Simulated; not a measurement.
**Energy of Y along a strain of the cell**

System: Y (2 atoms in the cell).
Method: Kohn-Sham DFT of a periodic cell, PBEsol, all-electron LAPW, scalar-relativistic, no spin polarisation.

The 5 runs differ only in the geometry, by a strain of the cell at fixed fractional positions. Against run 3, the strain is εxy = η. The structure derives from an entry of the Crystallography Open Database.

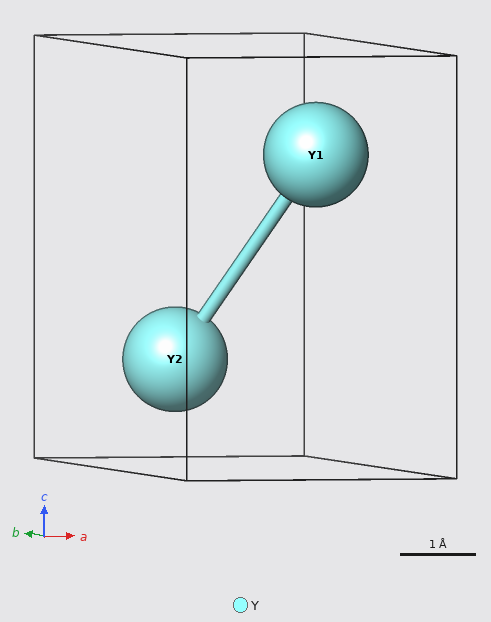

Figure 1. The structure of run 3 (ball-and-stick view of the cell of the calculation, seen at an oblique angle; atoms are numbered from 1 in the order of the input).

### Input of run 3
```yaml
crystal:
  lattice:
    - [3.6474, 0.0, 0.0]
    - [-1.8237, 3.1587410578, 0.0]
    - [0.0, 0.0, 5.7306]
  atoms:
    - { symbol: "Y", position: [0.6666666667, 0.3333333333, 0.75] }
    - { symbol: "Y", position: [0.3333333333, 0.6666666667, 0.25] }
kpoints:
  mp_grid: { grid: [8, 8, 5] }
scf:
  occupations: { method: fermi_dirac, width: 0.05 }
hamiltonian:
  xc: pbesol
  pseudopotentials: { kind: all_electron, lapw: { basis_error: 0.001 } }
output:
  forces: true
  stress: true
  eigenvalues: true
```

Command:
```bash
dft run input.yaml --threads 1 --pin off --max-ram 3072MiB --backend cpu --events-out ev --progress --plain --runs-dir out
```

Lattice vectors (Å) and fractional positions of run 3:
```
   3.647400    0.000000    0.000000
  -1.823700    3.158741    0.000000
   0.000000    0.000000    5.730600
Y   0.666667  0.333333  0.750000
Y   0.333333  0.666667  0.250000
```

Run 4 differs from it as follows:
```diff
-    - [3.6474, 0.0, 0.0]
-    - [-1.8237, 3.1587410578, 0.0]
+    - [3.6474, 0.036474, 0.0]
+    - [-1.7921125894, 3.1405040578, 0.0]
```

### Results, with one run withheld

| run | strain parameter η (%) | free energy per atom, from the lowest run given (meV) | pressure (GPa) |
| --- | --- | --- | --- |
| 1 | −2.0000 | 4.16 | −2.01 |
| 2 | −1.0000 | 1.04 | −2.02 |
| 3 | 0.0000 | 0.00 | −2.03 |
| 4 | 1.0000 | ? | ? |
| 5 | 2.0000 | 4.16 | −2.01 |

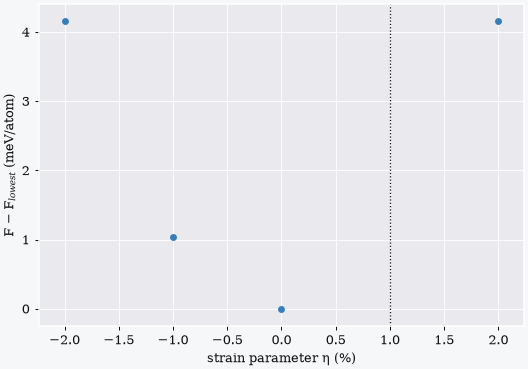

Figure 2. Free energy per atom of the runs given; the dotted line marks run 4.

Fit the runs given and predict run 4.

A quadratic polynomial in the coordinate, fitted to the 4 runs given, misses them by under 0.01 meV per atom. With x = η + 0.2500, it reads F = 0.065 − 0.52 x + 1.04 x² (meV per atom). At run 4 it gives 1.04 meV per atom, and the run itself gives 1.04. The fit has its minimum at η = 0.0000 %.

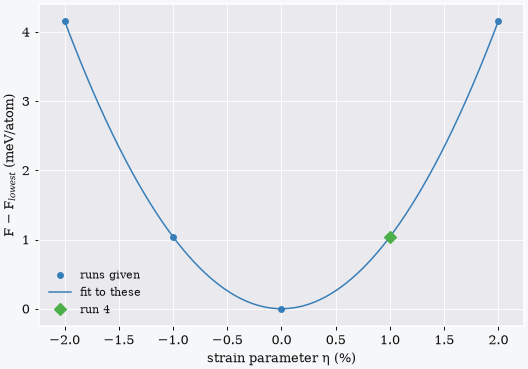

Figure 3. The fit and the withheld run.

### Output, shortened to warnings, some set-up lines, iterations and results (run 4)
```
Basis set: ecut = 133.27298658784116 eV, 237 PW (Γ), exchange–correlation at level 2
Symmetry: 4 space group operations
k-points: 102 of 320
Initial density: superposition of atomic densities (chi_scale 0.1, normalization cell)
[...]
SCF iter   1: F=—  HF=-184131.512256 eV  |F-HF|=—  |Δ(HF+E_count)|=         —  Δρ=9.19e-3  dr2=6.35e-2  ethr=1.50e-4  ⟨swp⟩=3.0  Hψ=16678  notcnv=0
SCF iter   2: F=—  HF=-184131.460959 eV  |F-HF|=—  |Δ(HF+E_count)|=   5.13e-2  Δρ=5.86e-3  dr2=2.84e-2  ethr=1.50e-4  ⟨swp⟩=2.0  Hψ=8444  notcnv=0
SCF iter   3: F=—  HF=-184131.457289 eV  |F-HF|=—  |Δ(HF+E_count)|=   3.67e-3  Δρ=3.04e-3  dr2=8.68e-3  ethr=6.77e-5  ⟨swp⟩=2.0  Hψ=8336  notcnv=0
SCF iter   4: F=—  HF=-184131.457492 eV  |F-HF|=—  |Δ(HF+E_count)|=         —  Δρ=1.01e-3  dr2=1.13e-3  ethr=2.07e-5  ⟨swp⟩=2.0  Hψ=8332  notcnv=0
SCF iter   5: F=—  HF=-184131.457467 eV  |F-HF|=—  |Δ(HF+E_count)|=   2.54e-5  Δρ=2.93e-4  dr2=8.96e-5  ethr=2.13e-7  ⟨swp⟩=2.0  Hψ=13816  notcnv=0
SCF iter   6: F=—  HF=-184131.457464 eV  |F-HF|=—  |Δ(HF+E_count)|=   3.02e-6  Δρ=1.15e-4  dr2=1.25e-5  ethr=2.13e-7  ⟨swp⟩=2.0  Hψ=8336  notcnv=0
SCF iter   7: F=—  HF=-184131.457463 eV  |F-HF|=—  |Δ(HF+E_count)|=   5.72e-7  Δρ=1.42e-5  dr2=1.84e-7  ethr=2.97e-8  ⟨swp⟩=2.0  Hψ=8336  notcnv=0
SCF iter   8: F=-184131.457463 eV  HF=-184131.457463 eV  |F-HF|=1.29e-8  |Δ(HF+E_count)|=   8.41e-9  Δρ=4.85e-6  dr2=2.16e-8  ethr=4.39e-10  ⟨swp⟩=2.5  Hψ=8397  notcnv=0
SCF 1 converged in 8 iterations: F = -184131.457463 eV  dr2 = 2.16e-8
SCF converged after 8 iterations
Free energy (F): -184131.457463 eV
Harris-Foulkes:  -184131.457463 eV  (|F-HF|=1.29e-8)
Internal energy: -184131.417277 eV  (E = F + TS)
E sigma→0 (E₀):  -184131.437370 eV
Entropy (-TS):   -0.040186 eV (-20.093 meV/atom)
Fermi energy:    10.606294 eV
--- Per-component energies (eV) ---
  E_band       = -2914.886670
  E_kinetic    = 189870.538744
  E_xc         = -5860.177494
  E_electrostatic = -368141.778527  (all electrons and nuclei)
  E_smearing   = -0.040186  (= −TS)
  E_closure    = 0.000000  (closes the sum)
  E_atoms      = -184121.560949  (free atoms, spherical and without spin; not in F)
  Σ components = -184131.457463   (vs F -184131.457463, Δ=0.00e0)
  Basis errors (estimates in eV, not in F): energy 1.4e-4 per atom: plane waves 1.1e-4 (5.5e-5 summed), levels above the bands 9.6e-24, relativity 9.7e-9, radial functions 3.8e-5, core shells 9.0e-8; eigenvalues (radial functions only) 1.1e-6; not estimated: angular momenta, meshes, grids; target …
--- Forces (eV/Å), atoms counted from 1 ---
  atom   1  Y      0.02365109    -0.00005161     0.00000000
  atom   2  Y     -0.02365109     0.00005161     0.00000000
  max |Σ_I F_I| component: 3.47e-18 eV/Å
--- Stress (GPa, compression-positive) ---
       -1.878433      -0.522434       0.000000
       -0.522434      -1.864322       0.000000
        0.000000       0.000000      -2.328001
  P = ⅓ Tr σ = -2.0236 GPa (-20.236 kbar)
```

Time and hardware: 5 timed runs behind this (PBEsol single point; inputs of 2 atoms) took 30 to 72 s of wall time each (median 67 s), on one thread of Intel Xeon at 2.5 GHz (Skylake/Cascade Lake). The hosts were shared, so the times are rough. The program was a development build.
